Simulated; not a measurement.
# Collinear magnetic orders of EuCr2As2

Wanted: the moments of EuCr2As2 and the energy of each order that was tried.

Calculated with an electronic-structure code; PBE with U = 6 eV on Eu f; plane-wave spin-polarised DFT, collinear, PAW, self-consistent single point; PAW set soft_1.

## 1. The starting structure

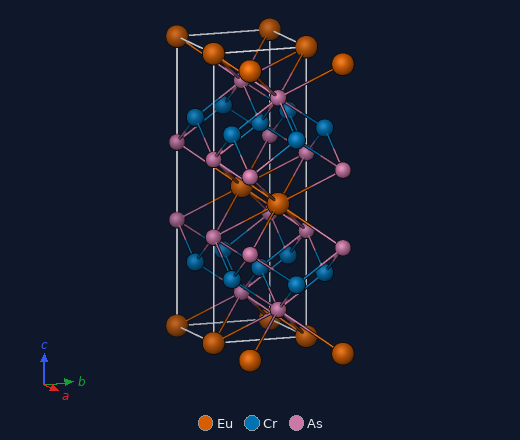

Start, viewed slightly off an axis; europium orange, chromium blue, arsenic pink. 2×1×1 cells are drawn. This picture shows the conventional cell, with its axes. Some periodic images of atoms are drawn too.

## 2. Order 1, typed as ferro +++

The density is converged from the given moments; the state reached depends on that start.

All moments start parallel, the simplest order.

input.yaml reads:

```yaml
crystal:
  lattice:
    - [-2.016698, 2.016698, 5.958226]
    - [2.016698, -2.016698, 5.958226]
    - [2.016698, 2.016698, -5.958226]
  atoms:
    - { symbol: Eu, position: [0.0, 0.0, 0.0], spin: 7.0 }
    - { symbol: Cr, position: [0.75, 0.25, 0.5], spin: 2.5 }
    - { symbol: Cr, position: [0.25, 0.75, 0.5], spin: 2.5 }
    - { symbol: As, position: [0.634235, 0.634235, 0.0] }
    - { symbol: As, position: [0.365765, 0.365765, 0.0] }
magnetization:
  spin_polarized: true
kpoints:
  mp_grid: { grid: [12, 12, 12] }
hamiltonian:
  xc: pbe
  hubbard:
    sites: [{ species: Eu, l: f, u_eff: 6.0 }]
    projectors: ortho-atomic
  pseudopotentials: { kind: paw, paw: { folder: soft_1 } }
scf:
  occupations: { method: fermi_dirac, width: 0.05 }
  lower_state_search: "off"
checkpoint:
  write: ground.run
  compress: false
  write_wavefunctions: false
  write_every: 100000
output:
  write_density: true
  write_potential: true
  elf: true
  volumetric_format: npy
```

Launch:

```console
$ dft run input.yaml --threads 4 --pin off --max-ram 8192MiB --backend cpu --events-out ev --progress --plain --runs-dir out
```

Numbers of over 12 decimals in the logs are rounded to 6 here.

The log of the run:

```text
Engine: dft, x86_64-unknown-linux-gnu
Pseudopotentials: kind: paw
Pseudopotential: Eu, paw, valence charge 17, recommended cutoff 420 eV (normal), soft_1/Eu.paw
Pseudopotential: Cr, paw, valence charge 14, recommended cutoff 420 eV (normal), soft_1/Cr.paw
Pseudopotential: As, paw, valence charge 15, recommended cutoff 420 eV (normal), soft_1/As.paw
Functional definition: PBE
  parameter kappa = 0.804
  parameter beta = 0.066725
  exchange = pbe_x(kappa = kappa, mu = beta*pi^2/3)
  correlation = pbe_c(beta = beta)
Crystal: 5 atoms, lattice volume = 96.930 Å³
Basis set: ecut = 420 eV, 1887 PW (Γ)
Bands: 53, of which v1, the nominal top of the filled ones, is band 38 counted from 1 (37 counted from 0)
Symmetry: 16 space group operations
Space group: I4/mmm (ITA 139), of the structure as read, at distance tolerance 4.6e-5 Å
Magnetic group: BNS 139.531 (UNI 1191), of the structure as read, at distance tolerance 4.6e-5 Å
k-points: 163 of 1728
Non-local potential: Eu, projectors of the file, l = 0: 3, l = 1: 2, l = 2: 2, l = 3: 3
Non-local potential: Cr, projectors of the file, l = 0: 3, l = 1: 2, l = 2: 3, l = 3: 1
Non-local potential: As, projectors of the file, l = 0: 2, l = 1: 2, l = 2: 3, l = 3: 1
PAW form: soft (Blöchl's): semilocal exchange-correlation on the pseudo side does not see the compensation charge
PAW one-centre angular grid: Eu, 590 points (default); XC on 64 Gauss nodes
PAW one-centre angular grid: Cr, 590 points (default); XC on 64 Gauss nodes
PAW one-centre angular grid: As, 590 points (default); XC on 64 Gauss nodes
Initial density: superposition of atomic densities (chi_scale 0.1, normalization cell)
Starting moments: Σ|m| = 12 μB on 3 of 5 sites
Initial wavefunctions: pseudopotential atomic-orbital guess
Functional: x = pbe(κ = 0.804, μ = 0.219515), c = pbe(β = 0.066725)
SCF iter   1: F=—  HF=-25237.920551 eV  |F-HF|=—  |Δ(HF+E_count)|=         —  Δρ=2.32e-1 (↑2.32e-1 ↓1.41e-1)  dr2=3.38e1  dr2_m=2.68e1  M=10.658 μB ∫|m|=10.893 μB  β_m=0.30  ethr=3.10e-3  ⟨swp⟩=6.2  Hψ=58083  notcnv=0
preconditioner: auto → Kerker (q_TF=auto, 2.614 Å⁻¹)  [metal: Δε(μ)=0.002 eV  Ē_g=10.210 eV  σ=0.050 eV  W_gap=0.01  n_scr=32 (ndim 8)  ℏωp=22.9 eV  f_vac=0.000  D(μ)=6.02/eV (n_scr^D=62)]
spin=Collinear: Kerker preconditioning applied to the charge; magnetization (m = ρ↑ − ρ↓) channel mixes plain (no charge-response kernel on spin).
SCF iter   2: F=—  HF=-25235.673994 eV  |F-HF|=—  |Δ(HF+E_count)|=    2.25e0  Δρ=1.25e-1 (↑1.25e-1 ↓1.01e-1)  dr2=1.62e0  dr2_m=1.11e1  M=11.431 μB ∫|m|=11.759 μB  β_m=1.00  ethr=3.10e-3  ⟨swp⟩=3.5  Hψ=38995  notcnv=0  defer=1678
SCF iter   3: F=—  HF=-25232.791144 eV  |F-HF|=—  |Δ(HF+E_count)|=    2.88e0  Δρ=2.50e-2 (↑2.50e-2 ↓1.36e-2)  dr2=9.11e-1  dr2_m=1.94e-1  M=11.344 μB ∫|m|=11.769 μB  β_m=1.00  ethr=2.16e-3  ⟨swp⟩=2.7  Hψ=39113  notcnv=0  defer=1584
SCF iter   4: F=—  HF=-25233.912951 eV  |F-HF|=—  |Δ(HF+E_count)|=    1.12e0  Δρ=4.65e-3 (↑4.65e-3 ↓4.43e-3)  dr2=1.81e-1  dr2_m=3.57e-3  M=11.372 μB ∫|m|=11.816 μB  β_m=0.30  ethr=1.22e-3  ⟨swp⟩=3.0  Hψ=28414  notcnv=0  defer=1585
Mixer restart at iter 4: flushing history
spin-set hold released at iteration 4 (site moments contracting): the magnetisation degrees of freedom join the quasi-Newton model from the next iteration; the mixer history was flushed
SCF iter   5: F=—  HF=-25235.422189 eV  |F-HF|=—  |Δ(HF+E_count)|=    1.51e0  Δρ=4.31e-3 (↑4.22e-3 ↓4.31e-3)  dr2=1.55e-1  dr2_m=4.47e-3  M=11.404 μB ∫|m|=11.853 μB  β_m=0.65  ethr=2.41e-4  ⟨swp⟩=2.5  Hψ=33481  notcnv=0  defer=1586
SCF iter   6: F=—  HF=-25236.724588 eV  |F-HF|=—  |Δ(HF+E_count)|=    1.30e0  Δρ=1.27e-2 (↑1.27e-2 ↓3.64e-3)  dr2=1.63e-1  dr2_m=3.38e-2  M=11.423 μB ∫|m|=11.862 μB  β_m=0.50  ethr=2.07e-4  ⟨swp⟩=3.6  Hψ=34013  notcnv=0  defer=1582
SCF iter   7: F=—  HF=-25236.663555 eV  |F-HF|=—  |Δ(HF+E_count)|=   6.10e-2  Δρ=2.63e-3 (↑2.63e-3 ↓1.83e-3)  dr2=2.38e-2  dr2_m=3.22e-3  M=11.482 μB ∫|m|=11.935 μB  β_m=0.75  ethr=2.07e-4  ⟨swp⟩=3.0  Hψ=32370  notcnv=0  defer=1501
SCF iter   8: F=—  HF=-25236.667078 eV  |F-HF|=—  |Δ(HF+E_count)|=   3.52e-3  Δρ=1.59e-3 (↑1.47e-3 ↓1.59e-3)  dr2=8.86e-3  dr2_m=9.50e-5  M=11.526 μB ∫|m|=11.978 μB  β_m=0.66  ethr=3.18e-5  ⟨swp⟩=2.4  Hψ=27455  notcnv=0  defer=1411
SCF iter   9: F=—  HF=-25236.665853 eV  |F-HF|=—  |Δ(HF+E_count)|=   1.23e-3  Δρ=1.74e-3 (↑1.74e-3 ↓3.90e-4)  dr2=6.22e-3  dr2_m=7.56e-4  M=11.554 μB ∫|m|=12.014 μB  β_m=0.62  ethr=1.18e-5  ⟨swp⟩=2.2  Hψ=30418  notcnv=0  defer=1411
SCF iter  10: F=—  HF=-25236.665658 eV  |F-HF|=—  |Δ(HF+E_count)|=   1.95e-4  Δρ=1.04e-3 (↑1.04e-3 ↓2.73e-4)  dr2=1.61e-3  dr2_m=3.29e-4  M=11.576 μB ∫|m|=12.037 μB  β_m=0.81  ethr=8.30e-6  ⟨swp⟩=1.3  Hψ=16069  notcnv=0  defer=1411
SCF iter  11: F=—  HF=-25236.665718 eV  |F-HF|=—  |Δ(HF+E_count)|=   6.01e-5  Δρ=4.09e-4 (↑4.09e-4 ↓1.02e-4)  dr2=1.48e-4  dr2_m=5.31e-5  M=11.603 μB ∫|m|=12.067 μB  β_m=0.90  ethr=2.15e-6  ⟨swp⟩=1.8  Hψ=18664  notcnv=0  defer=1411
SCF iter  12: F=—  HF=-25236.665731 eV  |F-HF|=—  |Δ(HF+E_count)|=   1.30e-5  Δρ=8.64e-5 (↑8.64e-5 ↓6.89e-5)  dr2=5.38e-6  dr2_m=4.87e-6  M=11.613 μB ∫|m|=12.079 μB  β_m=0.92  ethr=1.98e-7  ⟨swp⟩=2.1  Hψ=26657  notcnv=0  defer=1408
SCF iter  13: F=—  HF=-25236.665768 eV  |F-HF|=—  |Δ(HF+E_count)|=   3.70e-5  Δρ=3.90e-5 (↑2.26e-5 ↓3.90e-5)  dr2=4.12e-6  dr2_m=6.20e-7  M=11.615 μB ∫|m|=12.082 μB  β_m=0.93  ethr=7.18e-9  ⟨swp⟩=2.4  Hψ=28789  notcnv=0  defer=1408
SCF iter  14: F=—  HF=-25236.665767 eV  |F-HF|=—  |Δ(HF+E_count)|=   1.27e-6  Δρ=2.29e-5 (↑2.29e-5 ↓1.15e-5)  dr2=5.66e-7  dr2_m=2.08e-7  M=11.617 μB ∫|m|=12.083 μB  β_m=0.97  ethr=5.50e-9  ⟨swp⟩=2.0  Hψ=24660  notcnv=0  defer=1408
iter 15 met the thresholds in force, and the SCF goes on: an eigenvalue changes by 0.53 meV, over its tolerance of 0.50 meV (output.eigenvalues, Limitations)
SCF iter  15: F=-25236.665767 eV  HF=-25236.665767 eV  |F-HF|=2.88e-8  |Δ(HF+E_count)|=   6.08e-8  Δρ=4.32e-6 (↑4.32e-6 ↓3.36e-6)  dr2=4.61e-8  dr2_m=7.98e-9  M=11.617 μB ∫|m|=12.084 μB  β_m=0.98  ethr=1.33e-10  ⟨swp⟩=11.0  Hψ=74613  notcnv=0
SCF iter  16: F=-25236.665767 eV  HF=-25236.665767 eV  |F-HF|=1.35e-9  |Δ(HF+E_count)|=   4.89e-9  Δρ=1.31e-6 (↑1.31e-6 ↓8.81e-7)  dr2=3.97e-9  dr2_m=2.19e-10  M=11.617 μB ∫|m|=12.084 μB  ethr=6.14e-11  ⟨swp⟩=1.5  Hψ=45756  notcnv=0
SCF 1 converged in 16 iterations: F = -25236.665767 eV  dr2 = 3.97e-9
  greatest PAW one-centre occupation: 1.000 electrons in one spin orbital (limit 2), on the Eu atom at site 0 (counted from 0), in its partial waves of l = 0
SCF converged after 16 iterations
an eigenvalue changed by more than its tolerance at an iteration that met the thresholds in force, so the SCF went on 1 time: the last check found none over its tolerance
Magnetization: 11.6172 μB (43.3086 up, 31.6914 down)
Absolute magnetization: 12.0794 μB (∫|ρ↑−ρ↓|, with the PAW one-centre terms)
Spin contamination: 0.1355 ħ² per cell (⟨S²⟩ above its minimum at these occupations)
Per-site moments (μB) at R_I (Å): [(6.934017, 1.348874), (2.074465, 1.007895), (2.074465, 1.007895), (-0.084413, 1.007895), (-0.084413, 1.007895)]
Free energy (F): -25236.665767 eV
Harris-Foulkes:  -25236.665767 eV  (|F-HF|=1.35e-9)
Internal energy: -25236.630987 eV  (E = F + TS)
E sigma→0 (E₀):  -25236.648377 eV
Entropy (-TS):   -0.034779 eV (-6.956 meV/atom)
Fermi energy:    13.147310 eV
--- Per-component energies (eV) ---
  E_band       = -813.982901
  E_kinetic    = 1095.501188
  E_local      = -8921.892849  (includes V_loc(G=0)·N_el)
  E_nonlocal   = -12.430657
  E_hartree    = 4393.394505
  E_xc         = -518.942222
  E_vxc        = -613.394065  (∫ρ·V_xc dr)
  E_hubbard    = 0.183268  (on-site DFT+U / exact-exchange correction)
  E_vhub       = -20.508111  (the Hubbard potential's part of the band-sum identity)
  E_paw        = -12940.799126  (= ΣΔE_a)
  E_vpaw       = -1128.047085  (= ΣTr[D̂ρ^β])
  E_aug_tail   = 0.001652  (compensation charges beyond the density's cutoff)
  E_ewald      = -8331.646746
  E_smearing   = -0.034779  (= −TS)
  E_closure    = -0.000000  (closes the sum)
  Σ components = -25236.665767   (vs F -25236.665767, Δ=0.00e0)
--- Band table (eV; the first three rows and the last of 326) ---
  k-point 0 ↑: bands = [... 34 lower, 11.1764, 11.2002, 11.2941, 11.2941, 11.9532, 12.3633, 12.9784, 12.9784, ... 11 higher]
  k-point 1 ↑: bands = [... 34 lower, 11.1799, 11.2550, 11.2762, 11.2777, 12.0178, 12.3360, 12.8390, 12.9411, ... 11 higher]
  k-point 2 ↑: bands = [... 34 lower, 11.1791, 11.2387, 11.2771, 11.3564, 12.1045, 12.2744, 12.5230, 12.7803, ... 11 higher]
  k-point 162 ↓: bands = [... 34 lower, 15.0944, 15.0944, 15.5466, 15.8700, 15.9714, 16.7864, 16.7864, 17.2253, ... 11 higher]
Occupation matrices written to <dir>
```

It took 38 s on 4 threads of Intel Xeon Platinum 8488C (Sapphire Rapids), shared host; peak memory 1.7 GiB.

In the SCF lines HF is the Harris–Foulkes energy and dr2 the Hartree energy of the density residual, in eV; the loop may stop once dr2 is under the threshold and the program's other checks hold. Hψ counts applications of the Hamiltonian.

Site moment by atom:

```tsv
atom	site moment (μB)
Eu1	6.93
Cr2	2.07
Cr3	2.07
As4	-0.08
As5	-0.08
```

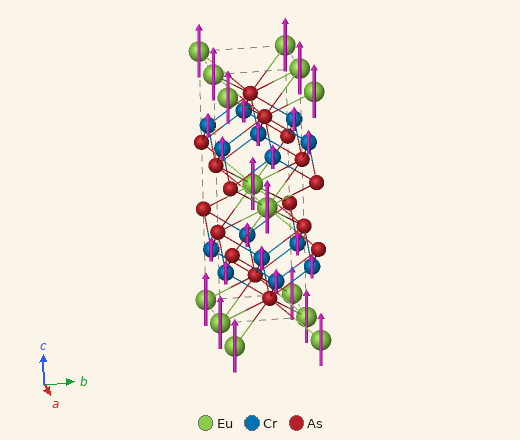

Site moment as arrows, the longest 6.93 μB. Up and down stand for the sign. Arrows give size and sign along the axis of quantisation, drawn up and down the page. Each arrow also spans its atom, so small moments look longer than they are. 2×1×1 conventional cells are drawn. Some periodic images of atoms are drawn too.

The run ends ferromagnetic, with moments up to 6.93 μB.

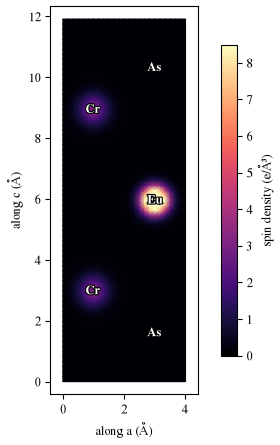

Spin density in the ac plane of the conventional cell at fractional y = 0.000, with atoms of Eu and Cr and As within 0.2 Å of it. The map starts off the cell's origin, so that atoms lie inside it.

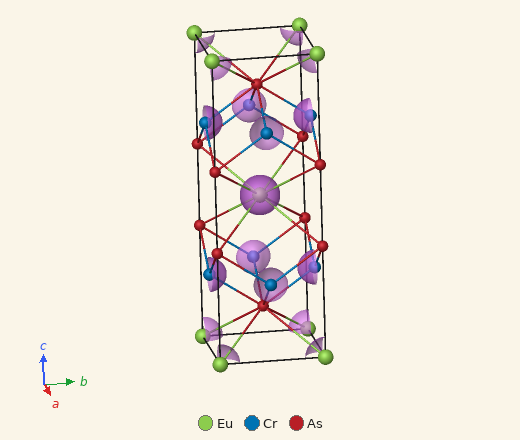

Surface of spin density = 0.6 e/Å³, which holds about 70 % of the integral of its size.

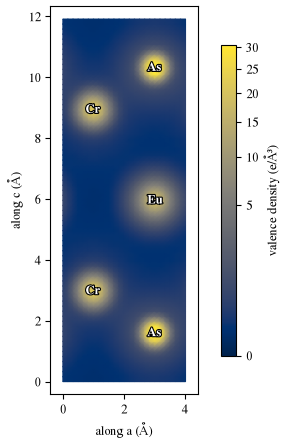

Valence density in the ac plane of the conventional cell at fractional y = 0.000, with atoms of Eu and Cr and As within 0.2 Å of it. It is the smooth field of the valence electrons, not physical close to the nuclei. The map starts off the cell's origin, so that atoms lie inside it. The colour scale is stretched toward low values.

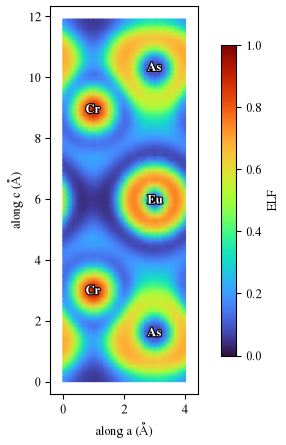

ELF in the ac plane of the conventional cell at fractional y = 0.000, with atoms of Eu and Cr and As within 0.2 Å of it. It is the smooth field of the valence electrons, not physical close to the nuclei. The map starts off the cell's origin, so that atoms lie inside it.

## 3. Start 2: antiferro q=(0,1/2,0) +−+−−+

Wavevectors q are in fractions of the reciprocal vectors of the first cell as typed.

Now an order with opposed moments, at the same cutoff and smearing.

This order needs a doubled cell of 10 atoms.

input.yaml, the sections that differ from step 2:

```yaml
crystal:
  lattice:
    - [-2.016698, 2.016698, 5.958226]
    - [4.033396, -4.033396, 11.916452]
    - [2.016698, 2.016698, -5.958226]
  atoms:
    - { symbol: Eu, position: [0.0, 0.0, 0.0], spin: 7.0 }
    - { symbol: Eu, position: [0.0, 0.5, 0.0], spin: -7.0 }
    - { symbol: Cr, position: [0.75, 0.125, 0.5], spin: 2.5 }
    - { symbol: Cr, position: [0.75, 0.625, 0.5], spin: -2.5 }
    - { symbol: Cr, position: [0.25, 0.375, 0.5], spin: -2.5 }
    - { symbol: Cr, position: [0.25, 0.875, 0.5], spin: 2.5 }
    - { symbol: As, position: [0.634235, 0.3171175, 0.0] }
    - { symbol: As, position: [0.634235, 0.8171175, 0.0] }
    - { symbol: As, position: [0.365765, 0.1828825, 0.0] }
    - { symbol: As, position: [0.365765, 0.6828825, 0.0] }
kpoints:
  mp_grid: { grid: [12, 6, 12] }
# magnetization, hamiltonian, scf, checkpoint: as in step 2
# output: removed
```

The log of the run:

```text
basis.fft_grid_basis auto: the FFT boxes are laid along the combinations [[1, 0, 1], [0, 1, 2], [0, 0, 1]] of the cell's own vectors, 4.033, 8.067 and 6.606 Å long. The dense box has 27×54×45 points. Along the cell's own vectors, as sized, it would have 45×90×45, 2.78 times as many. Of the 4 symmetry operations that the crystal satisfies within crystal.symmetry.tolerance (time reversal apart; of a slab, those that ke [...]
[...]
Crystal: 10 atoms, lattice volume = 193.860 Å³
Basis set: ecut = 420 eV, 3771 PW (Γ), FFT grids on a1+a3, a2+2a3, a3
Bands: 105, of which v1, the nominal top of the filled ones, is band 75 counted from 1 (74 counted from 0)
Symmetry: 4 space group operations
[...]
k-points: 242 of 864
[...]
Starting moments: Σ|m| = 24 μB on 6 of 10 sites
Starting magnetic order: antiferromagnet; a translation exchanges its spin sublattices: spin-degenerate at every k-point
[...]
SCF iter   1: F=—  HF=-50476.425709 eV  |F-HF|=—  |Δ(HF+E_count)|=         —  Δρ=1.92e-1 (↑1.92e-1 ↓1.92e-1)  dr2=7.34e1  dr2_m=5.29e1  M=0.000 μB ∫|m|=21.890 μB  β_m=0.30  ethr=3.10e-3  ⟨swp⟩=5.9  Hψ=88550  notcnv=0  defer=341
[...]
SCF iter  19: F=-50473.250253 eV  HF=-50473.250253 eV  |F-HF|=3.77e-8  |Δ(HF+E_count)|=   3.28e-7  Δρ=2.10e-6 (↑2.10e-6 ↓2.10e-6)  dr2=4.05e-8  dr2_m=1.78e-9  M=0.000 μB ∫|m|=24.073 μB  ethr=3.33e-11  ⟨swp⟩=2.0  Hψ=76923  notcnv=0
SCF 1 converged in 19 iterations: F = -50473.250253 eV  dr2 = 4.05e-8
[...]
SCF converged after 19 iterations
[...]
Magnetization: 0.0000 μB (75.0000 up, 75.0000 down)
Absolute magnetization: 24.0778 μB (∫|ρ↑−ρ↓|, with the PAW one-centre terms)
[...]
Per-site moments (μB) at R_I (Å): [(6.923605, 1.348874), (-6.923605, 1.348874), (2.094164, 1.007895), (-2.094164, 1.007895), (-2.094164, 1.007895), (2.094164, 1.007895), (0.034341, 1.007895), (-0.034341, 1.007895), (-0.034341, 1.007895), (0.034341, 1.007895)]
Free energy (F): -50473.250253 eV
[...]
Internal energy: -50473.172134 eV  (E = F + TS)
E sigma→0 (E₀):  -50473.211194 eV
Entropy (-TS):   -0.078119 eV (-7.812 meV/atom)
Fermi energy:    13.123642 eV
[...]
Occupation matrices written to <dir>
```

The job ended after 1.8 min (4 threads; peak memory 6.4 GiB).

Site moment by atom:

```tsv
atom	site moment (μB)
Eu1	6.92
Eu2	-6.92
Cr3	2.09
Cr4	-2.09
Cr5	-2.09
Cr6	2.09
As7	0.03
As8	-0.03
As9	-0.03
As10	0.03
```

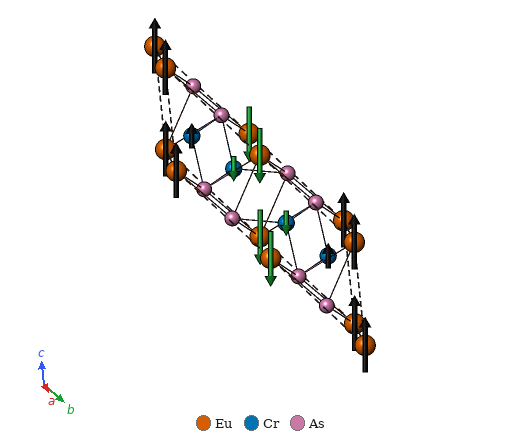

Site moment as arrows, the longest 6.92 μB. Up and down stand for the sign. Arrows give size and sign along the axis of quantisation, drawn up and down the page. Each arrow also spans its atom, so small moments look longer than they are. The two directions have two colours. Bonds to atoms that aren't drawn are left out. Some periodic images of atoms are drawn too.

The run ends antiferromagnetic, with moments up to 6.92 μB, 8.13 meV an atom above the first run in free energy.

## 4. Start 3: antiferro q=(0,1/2,0) +−+−+−

A self-consistent run from these starting moments shows which magnetic state they lead to.

The cell is doubled to 10 atoms to hold this order.

input.yaml, as its differences from that of step 3:

```diff
@@ -10,4 +10,4 @@
     - { symbol: Cr, position: [0.75, 0.625, 0.5], spin: -2.5 }
-    - { symbol: Cr, position: [0.25, 0.375, 0.5], spin: -2.5 }
-    - { symbol: Cr, position: [0.25, 0.875, 0.5], spin: 2.5 }
+    - { symbol: Cr, position: [0.25, 0.375, 0.5], spin: 2.5 }
+    - { symbol: Cr, position: [0.25, 0.875, 0.5], spin: -2.5 }
     - { symbol: As, position: [0.634235, 0.3171175, 0.0] }
```

The log of the run:

```text
[...]
Crystal: 10 atoms, lattice volume = 193.860 Å³
Basis set: ecut = 420 eV, 3771 PW (Γ), FFT grids on a1+a3, a2+2a3, a3
Bands: 105, of which v1, the nominal top of the filled ones, is band 75 counted from 1 (74 counted from 0)
Symmetry: 2 space group operations
[...]
k-points: 242 of 864 (time reversal used)
[...]
Free energy (F): -50473.236620 eV
[...]
Internal energy: -50473.153507 eV  (E = F + TS)
E sigma→0 (E₀):  -50473.195063 eV
Entropy (-TS):   -0.083113 eV (-8.311 meV/atom)
Fermi energy:    13.134961 eV
[...]
Occupation matrices written to <dir>
[key lines of the parts left out:]
SCF converged after 26 iterations
Magnetization: 0.0000 μB (75.0000 up, 75.0000 down)
```

It took 3.4 min on 4 threads; peak memory 6.3 GiB.

Site moment by atom:

```tsv
atom	site moment (μB)
Eu1	6.93
Eu2	-6.93
Cr3	2.12
Cr4	-2.12
Cr5	2.14
Cr6	-2.14
As7	-0.04
As8	0.04
As9	-0.04
As10	0.04
```

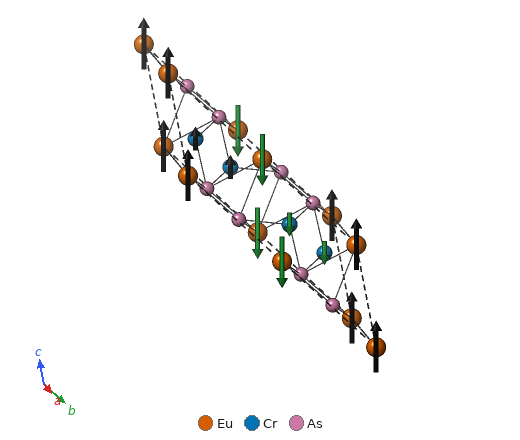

Site moment as arrows, the longest 6.93 μB. Up and down stand for the sign. Arrows give size and sign along the axis of quantisation, drawn up and down the page. Each arrow also spans its atom, so small moments look longer than they are. The two directions have two colours. Bonds to atoms that aren't drawn are left out. Some periodic images of atoms are drawn too.

The run ends antiferromagnetic, with moments up to 6.93 μB, 9.49 meV an atom above the first run in free energy.

[end of part 1 of 2]

[Logs and program files are shortened in this print: banners, set-up blocks, solver, clock and traceback lines can be left out without a mark of their own.]

[Logs are printed without paths, hosts, clocks, repeated set-up lines and the standing remarks that a program may print on its own settings, such as how far it seeks lower states.]

[Hosts, paths, dates, database ids (printed as entryN), source tags and the programs' standing remarks are cut or masked in the printed files.]

[Where a cell is said to come from a database of computed structures, the database is the Materials Project.]
